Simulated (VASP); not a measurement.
# Band structure of HfS₂

HfS₂, trigonal, space group P3̄m1 (No. 164); a = 3.635 Å and c = 5.837 Å. These bands were taken from a TB-mBJ calculation with spin–orbit coupling by VASP (a plane-wave cutoff of 350 eV and 6 × 6 × 4 k-points). Dots are the computed points. Zero is the top of the valence band.

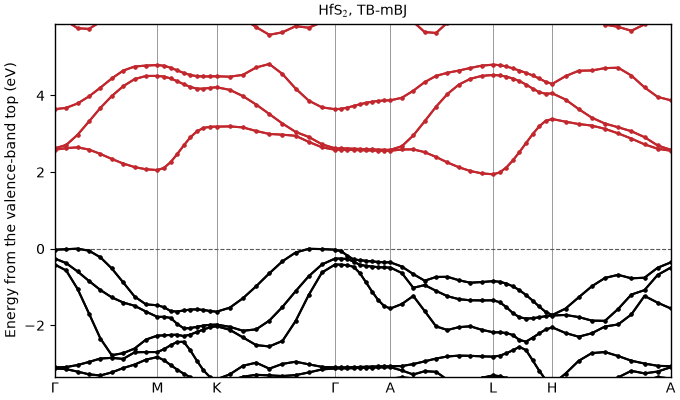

## Exercises

1. Where on the path does the valence band peak?
2. Where does the lowest empty state lie?
3. Is the gap on this path direct, and how large is it?

## Answers

1. Between Γ and M (about 22 % of the way from Γ). Another maximum, between Γ and K (about 22 % of the way from Γ), lies only 3 meV lower.
2. At L.
3. Indirect, 1.94 eV; the smallest vertical gap is 2.61 eV.

Cost of the run (VASP, SCF and bands, TB-mBJ, spin-orbit, HfS2, 3 atoms, k-mesh 6×6×4, cutoff 350 eV): 6.5 min of wall time on 4 MPI ranks of AMD EPYC 7R43 (Zen 3), shared host.
